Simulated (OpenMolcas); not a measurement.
## Multiconfigurational calculation, with input and output: Nb³⁺

Nb³⁺. Computed at this level: state-averaged CASSCF, active space 2 electrons in the shell 4d, basis ANO-RCC-VQZP, X2C scalar Hamiltonian, spin-orbit coupling by RASSI with atomic mean-field integrals (OpenMolcas).

## The input
```
&GATEWAY
Coord
1

Nb 0.0 0.0 0.0
Basis=ANO-RCC-VQZP
Group=XYZ
NoMove
AngMom=0.0 0.0 0.0
AMFI
RX2C
&SEWARD
&RASSCF
FileOrb=start.orb
Symmetry=1
Spin=3
nActEl=2 0 0
Inactive=9 9
Ras2=5 0
CIRoot=10 10 1
SDav=10
CIMx=300
Iter=120 100
PrWF=0.3
OrbListing=Nothing
MaxOrb=0
Atom
>>> COPY $Project.JobIph JOB001
&RASSCF
FileOrb=start.orb
Symmetry=1
Spin=1
nActEl=2 0 0
Inactive=9 9
Ras2=5 0
CIRoot=15 15 1
SDav=15
CIMx=300
Iter=120 100
PrWF=0.3
OrbListing=Nothing
MaxOrb=0
Atom
>>> COPY $Project.JobIph JOB002
&RASSI
NrOfJobIphs=2 10 15
1 2 3 4 5 6 7 8 9 10
1 2 3 4 5 6 7 8 9 10 11 12 13 14 15
IphNames
JOB001
JOB002
EJob
SpinOrbit
DIPRint=1.0
SOCoupling=1000.0
Subsets=2
MEES
Property=10
'ANGMOM' 1 'ANGMOM' 2 'ANGMOM' 3 'MLTPL  1' 1 'MLTPL  1' 2 'MLTPL  1' 3
'AMFI' 1 'AMFI' 2 'AMFI' 3 'MLTPL  2' 6
SOProperty=3
'ANGMOM' 1 'ANGMOM' 2 'ANGMOM' 3
```

The file start.orb holds starting orbitals from an earlier step. A driver script formed the levels outside the program, from RASSI's spin-orbit matrix and the active-space energies, averaged over the components of each term or state.

Hardware: 1 thread of Arm Neoverse V1, 24 GiB of memory available, shared host.

Run as:
```bash
OMP_NUM_THREADS=1 MOLCAS_MEM=2252 MOLCAS_PROJECT=a pymolcas a.inp > a.log  # once for each step of the input, in one work folder
```

## Log (extracts)
```
--- SEWARD ---
Basis set label: NB.ANO-RCC...8S7P5D3F2G1H.

      Electronic valence basis set:
      ------------------
      Associated Effective Charge  41.000000 au
      Associated Actual Charge     41.000000 au
      Nuclear Model: Point charge

      Shell  nPrim  nBasis  Cartesian Spherical Contaminant
         s      21       8        X
         p      18       7        X
         d      13       5                 X
         f       6       3                 X
         g       4       2                 X
         h       2       1                 X
RX2C
                  Relativistic X2C integrals
                  Atomic mean-field integrals
--- RASSCF ---
Wave function specifications:
      -----------------------------

      Number of closed shell electrons          36
      Number of electrons in active shells       2
      Max number of holes in RAS1 space          0
      Max nr of electrons in RAS3 space          0
      Number of inactive orbitals               18
      Number of active orbitals                  5
      Number of secondary orbitals              81
      Spin quantum number                      1.0
      State symmetry                             1
Orbital specifications:
      -----------------------

      Symmetry species                           1   2
                                                ag  au
      Frozen orbitals                            0   0
      Inactive orbitals                          9   9
      Active orbitals                            5   0
      RAS1 orbitals                              0   0
      RAS2 orbitals                              5   0
      RAS3 orbitals                              0   0
      Secondary orbitals                        37  44
      Deleted orbitals                           0   0
      Number of basis functions                 51  53
      Number of CSFs                            10
      Number of root(s) required                10
      Iter CI   SX   CI       RASSCF       Energy    max ROT     max BLB   max BLB  Level Ln srch  Step   QN
          iter iter root      energy       change     param      element    value   shift minimum  type update
 Nr of preliminary CI iterations:   1
      Total energies have been shifted. Add                -3000.00 au
        1   1    2    0  -815.56438636    0.00E+00  -6.70E-08    9  17 1 -2.41E-07   0.00   0.00    SX    NO
        2   1    2    0  -815.56438636   -8.19E-12  -2.87E-08    9  17 1 -1.24E-07   0.00   0.00    SX    NO
        3   1    1    0  -815.56438636    1.82E-12   0.00E+00    9  18 1 -4.11E-08   0.00   0.00    SX    NO
        4   1    1    0  -815.56438636    9.09E-13   0.00E+00    9  18 1 -4.11E-08   0.00   0.00    SX    NO
      Convergence after  4 iterations
        5   1    1    0  -815.56438636   -9.09E-13   0.00E+00    9  18 1 -4.11E-08   0.00   0.00    SX    NO
      Natural orbitals and occupation numbers for root  1
      sym 1:  -0.000000   0.262094   0.262094   0.737906   0.737906
      Natural orbitals and occupation numbers for root  2
      sym 1:   0.742423   0.257577  -0.000000   0.257577   0.742423
      Natural orbitals and occupation numbers for root  3
      sym 1:   0.742872  -0.000000   0.257128   0.742872   0.257128
::    RASSCF root number  1 Total energy:  -3815.58017663
::    RASSCF root number  2 Total energy:  -3815.58017663
::    RASSCF root number  3 Total energy:  -3815.58017663
::    RASSCF root number  4 Total energy:  -3815.58017663
::    RASSCF root number  5 Total energy:  -3815.58017663
::    RASSCF root number  6 Total energy:  -3815.58017663
::    RASSCF root number  7 Total energy:  -3815.58017663
::    RASSCF root number  8 Total energy:  -3815.52754240
::    RASSCF root number  9 Total energy:  -3815.52754240
::    RASSCF root number 10 Total energy:  -3815.52754240
--- RASSCF ---
Wave function specifications:
      -----------------------------

      Number of closed shell electrons          36
      Number of electrons in active shells       2
      Max number of holes in RAS1 space          0
      Max nr of electrons in RAS3 space          0
      Number of inactive orbitals               18
      Number of active orbitals                  5
      Number of secondary orbitals              81
      Spin quantum number                      0.0
      State symmetry                             1
Orbital specifications:
      -----------------------

      Symmetry species                           1   2
                                                ag  au
      Frozen orbitals                            0   0
      Inactive orbitals                          9   9
      Active orbitals                            5   0
      RAS1 orbitals                              0   0
      RAS2 orbitals                              5   0
      RAS3 orbitals                              0   0
      Secondary orbitals                        37  44
      Deleted orbitals                           0   0
      Number of basis functions                 51  53
      Number of CSFs                            15
      Number of root(s) required                15
      Iter CI   SX   CI       RASSCF       Energy    max ROT     max BLB   max BLB  Level Ln srch  Step   QN
          iter iter root      energy       change     param      element    value   shift minimum  type update
 Nr of preliminary CI iterations:   1
      Total energies have been shifted. Add                -3000.00 au
        1   1    7    0  -815.51092456    0.00E+00  -1.52E-02   12  22 1 -3.92E-03*  0.00   0.00    SX    NO
        2   1    9    0  -815.51124800   -3.23E-04*  3.86E-03    7  13 2 -3.91E-03*  0.00   0.00    SX    NO
        3   1    8    0  -815.51127313   -2.51E-05*  1.51E-03    7  13 2  1.21E-03*  0.00   0.00    SX    NO
        4   1    8    0  -815.51127639   -3.26E-06*  5.59E-04    7  13 2 -5.70E-04*  0.00   0.00    SX    NO
        5   1    7    0  -815.51127692   -5.27E-07*  1.62E-04    7  13 2  2.27E-04*  0.00   0.71    QN   YES
        6   1    5    0  -815.51127702   -1.08E-07* -2.43E-06    6  19 2  1.89E-06   0.00   1.00    QN   YES
        7   1    3    0  -815.51127702   -1.32E-11  -5.24E-07    9  17 1  3.52E-07   0.00   0.74    QN   YES
      Convergence after  7 iterations
        8   1    3    0  -815.51127702   -1.36E-12  -5.24E-07    8  27 1 -4.60E-08   0.00   0.74    QN   YES
      Natural orbitals and occupation numbers for root  1
      sym 1:   0.567928   0.571429   0.183219   0.105995   0.571429
      Natural orbitals and occupation numbers for root  2
      sym 1:   0.571429   0.005713   0.474949   0.376481   0.571429
      Natural orbitals and occupation numbers for root  3
      sym 1:   0.571429   0.571429   0.490920   0.355281   0.010942
::    RASSCF root number  1 Total energy:  -3815.53441756
::    RASSCF root number  2 Total energy:  -3815.53441756
::    RASSCF root number  3 Total energy:  -3815.53441756
::    RASSCF root number  4 Total energy:  -3815.53441756
::    RASSCF root number  5 Total energy:  -3815.53441756
::    RASSCF root number  6 Total energy:  -3815.51014355
::    RASSCF root number  7 Total energy:  -3815.51014355
::    RASSCF root number  8 Total energy:  -3815.51014355
::    RASSCF root number  9 Total energy:  -3815.51014355
::    RASSCF root number 10 Total energy:  -3815.51014355
::    RASSCF root number 11 Total energy:  -3815.51014355
::    RASSCF root number 12 Total energy:  -3815.51014355
::    RASSCF root number 13 Total energy:  -3815.51014355
::    RASSCF root number 14 Total energy:  -3815.51014355
::    RASSCF root number 15 Total energy:  -3815.40577560
--- RASSI ---
SPIN-FREE ENERGIES:
  (Shifted by EMIN (a.u.) =      -3815.5801766306)

 SF State       Relative EMIN(au)   Rel lowest level(eV)    D:o, cm**(-1)      L_eff

     1             0.0000000000        0.0000000000              0.0000         3.0
     2             0.0000000000        0.0000000000              0.0000         3.0
     3             0.0000000000        0.0000000000              0.0000         3.0
     4             0.0000000000        0.0000000000              0.0000         3.0
     5             0.0000000000        0.0000000000              0.0000         3.0
     6             0.0000000000        0.0000000000              0.0000         3.0
     7             0.0000000000        0.0000000000              0.0000         3.0
    11             0.0457590718        1.2451677782          10042.9554         2.0
    12             0.0457590718        1.2451677782          10042.9554         2.0
    13             0.0457590718        1.2451677782          10042.9554         2.0
    14             0.0457590718        1.2451677782          10042.9554         2.0
    15             0.0457590718        1.2451677782          10042.9554         2.0
    10             0.0526342304        1.4322503745          11551.8783         1.0
     8             0.0526342304        1.4322503745          11551.8783         1.0
     9             0.0526342304        1.4322503745          11551.8783         1.0
    16             0.0700330780        1.9056971346          15370.4840         4.0
    17             0.0700330780        1.9056971346          15370.4840         4.0
    18             0.0700330780        1.9056971346          15370.4840         4.0
    19             0.0700330780        1.9056971346          15370.4840         4.0
    20             0.0700330780        1.9056971346          15370.4840         4.0
    21             0.0700330780        1.9056971346          15370.4840         4.0
    22             0.0700330780        1.9056971346          15370.4840         4.0
    23             0.0700330780        1.9056971346          15370.4840         4.0
    24             0.0700330780        1.9056971346          15370.4840         4.0
    25             0.1744010258        4.7456936748          38276.6008         0.0
     Dipole printing threshold changed to   1.00000000E+00
Eigenvalues of complex Hamiltonian:
   -----------------------------------
  (Shifted by EMIN (a.u.) =      -3815.5801766306)

 SO State       Relative EMIN(au)   Rel lowest level(eV)    D:o, cm**(-1)     J-value

     1            -0.0061368276        0.0000000000              0.0000         1.7
     2            -0.0061368276        0.0000000000              0.0000         1.8
     3            -0.0061368276        0.0000000000              0.0000         1.8
     4            -0.0061368276        0.0000000000              0.0000         1.1
     5            -0.0061368276        0.0000000000              0.0000         1.3
     6            -0.0014394305        0.1278226868           1030.9595         2.7
     7            -0.0014394305        0.1278226868           1030.9595         2.6
     8            -0.0014394305        0.1278226868           1030.9595         2.5
     9            -0.0014394305        0.1278226868           1030.9595         1.6
    10            -0.0014394305        0.1278226868           1030.9595         2.5
    11            -0.0014394305        0.1278226868           1030.9595         2.8
    12            -0.0014394305        0.1278226868           1030.9595         1.5
    13             0.0041944644        0.2811287758           2267.4565         3.8
    14             0.0041944644        0.2811287758           2267.4565         3.4
    15             0.0041944644        0.2811287758           2267.4565         2.7
    16             0.0041944644        0.2811287758           2267.4565         3.6
    17             0.0041944644        0.2811287758           2267.4565         3.3
    18             0.0041944644        0.2811287758           2267.4565         2.1
    19             0.0041944644        0.2811287758           2267.4565         3.2
    20             0.0041944644        0.2811287758           2267.4565         3.2
    21             0.0041944644        0.2811287758           2267.4565         3.2
    22             0.0443826655        1.3747054374          11087.7471         1.7
    23             0.0443826655        1.3747054374          11087.7471         1.8
    24             0.0443826655        1.3747054374          11087.7471         1.3
    25             0.0443826655        1.3747054374          11087.7471         1.7
    26             0.0443826655        1.3747054374          11087.7471         1.3
    27             0.0493641602        1.5102588148          12181.0588         0.0
    28             0.0511948000        1.5600730613          12582.8378         0.7
    29             0.0511948000        1.5600730613          12582.8378         0.6
    30             0.0511948000        1.5600730613          12582.8378         1.0
    31             0.0558291730        1.6861807756          13599.9651         1.7
    32             0.0558291730        1.6861807756          13599.9651         1.2
    33             0.0558291730        1.6861807757          13599.9651         1.3
    34             0.0558291730        1.6861807756          13599.9651         1.8
    35             0.0558291730        1.6861807756          13599.9651         1.8
    36             0.0701569050        2.0760582241          16744.5388         2.6
    37             0.0701569050        2.0760582241          16744.5388         3.2
    38             0.0701569050        2.0760582241          16744.5388         3.3
    39             0.0701569050        2.0760582241          16744.5388         3.5
    40             0.0701569050        2.0760582241          16744.5388         2.9
    41             0.0701569050        2.0760582241          16744.5388         3.5
Weights of the five most important spin-orbit-free states for each spin-orbit state.

 SO State  Total energy (au)           Spin-free states, spin, and weights
 -------------------------------------------------------------------------------------------------------
    1        -0.006137       5 1.0  0.2604    6 1.0  0.2502    3 1.0  0.1622    7 1.0  0.1130    2 1.0  0.0828
    2        -0.006137       1 1.0  0.2170    6 1.0  0.1868    7 1.0  0.1715    5 1.0  0.1385    4 1.0  0.1302
    3        -0.006137       1 1.0  0.3231    7 1.0  0.1875    6 1.0  0.1297    3 1.0  0.1288    2 1.0  0.1150
    4        -0.006137       4 1.0  0.2786    2 1.0  0.2242    3 1.0  0.1655    7 1.0  0.1352    6 1.0  0.0925
    5        -0.006137       2 1.0  0.2325    4 1.0  0.2141    5 1.0  0.1799    3 1.0  0.1583    7 1.0  0.1018
    6        -0.001439       7 1.0  0.5283    3 1.0  0.1287    1 1.0  0.0845    6 1.0  0.0725    4 1.0  0.0639
    7        -0.001439       3 1.0  0.3174    7 1.0  0.2725    4 1.0  0.1413    6 1.0  0.1283    2 1.0  0.0695
    8        -0.001439       6 1.0  0.4798    1 1.0  0.1543    2 1.0  0.1280    3 1.0  0.0954    5 1.0  0.0918
    9        -0.001439       4 1.0  0.5525    2 1.0  0.2336    3 1.0  0.0867    1 1.0  0.0829    6 1.0  0.0222
   10        -0.001439       5 1.0  0.3689    1 1.0  0.2494    3 1.0  0.1396    4 1.0  0.0786    6 1.0  0.0655
   11        -0.001439       1 1.0  0.3154    2 1.0  0.2239    5 1.0  0.2160    6 1.0  0.1324    4 1.0  0.0699
   12        -0.001439       2 1.0  0.2493    5 1.0  0.2271    3 1.0  0.1929    7 1.0  0.1063    6 1.0  0.0993
```

## Spin-orbit levels, grouped by J and assigned

```csv
Configuration,Level,E (cm⁻¹),LS purity (%),Landé g
4d²,³F₂,0,99,0.668
4d²,³F₃,"1,031",100,1.084
4d²,³F₄,"2,267",100,1.250
4d²,¹D₂,"11,090",84,1.075
4d²,³P₀,"12,180",100,–
4d²,³P₁,"12,580",100,1.501
4d²,³P₂,"13,600",85,1.424
4d²,¹G₄,"16,740",100,1.000
4d²,¹S₀,"39,710",100,–
```

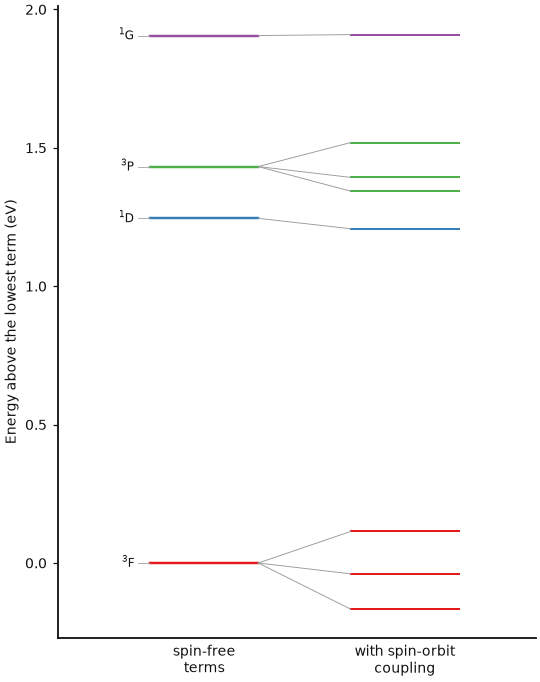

Fig. 1: Terms of Nb³⁺ (niobium, Z = 41) without and with spin-orbit coupling; the J values are left off. ³F (at 0) splits over 0.281 eV into J = 2, 3, 4 from the bottom up (normal); ¹D (at 1.25 eV) gives the one level J = 2; ³P (at 1.43 eV) splits over 0.176 eV into J = 0, 1, 2 from the bottom up (normal); ¹G (at 1.91 eV) gives the one level J = 4. The ground level lies 0.167 eV below the lowest term.

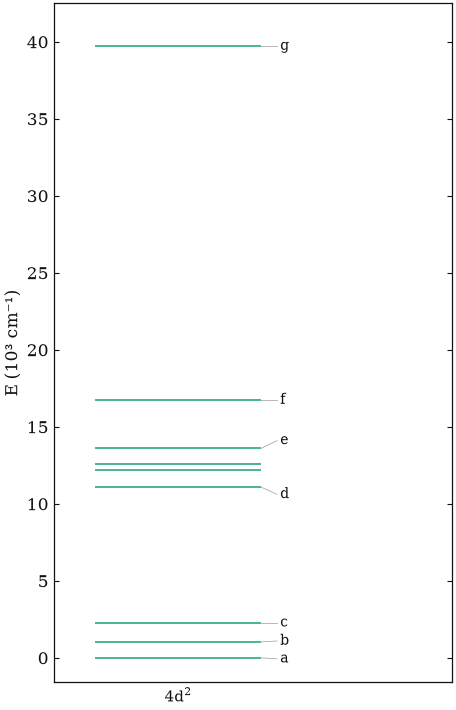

Fig. 2: The lowest computed levels of Nb IV (Nb³⁺), 7 of them lettered. a: 4d² ³F₂ at 0; b: 4d² ³F₃ at 1,030 cm⁻¹; c: 4d² ³F₄ at 2,270 cm⁻¹; d: 4d² ¹D₂ at 11,100 cm⁻¹; e: 4d² ³P₂ at 13,600 cm⁻¹; f: 4d² ¹G₄ at 16,700 cm⁻¹; g: 4d² ¹S₀ at 39,700 cm⁻¹.

## Results in brief

```
                                 quantity                value
                                  outcome            converged
                             lowest level              4d² ³F₂
                      first excited level  4d² ³F₃, 1,031 cm⁻¹
      energy of the lowest spin-free term  −3815.58018 hartree
    energy of the lowest spin-orbit level  −3815.58631 hartree
largest spread among components of a term             0.0 cm⁻¹
                                wall time                 15 s
```

## Remarks

Without dynamic correlation the splittings between terms come out too large, often by 20 to 50 %. Caveats: only configurations of the active space are included.
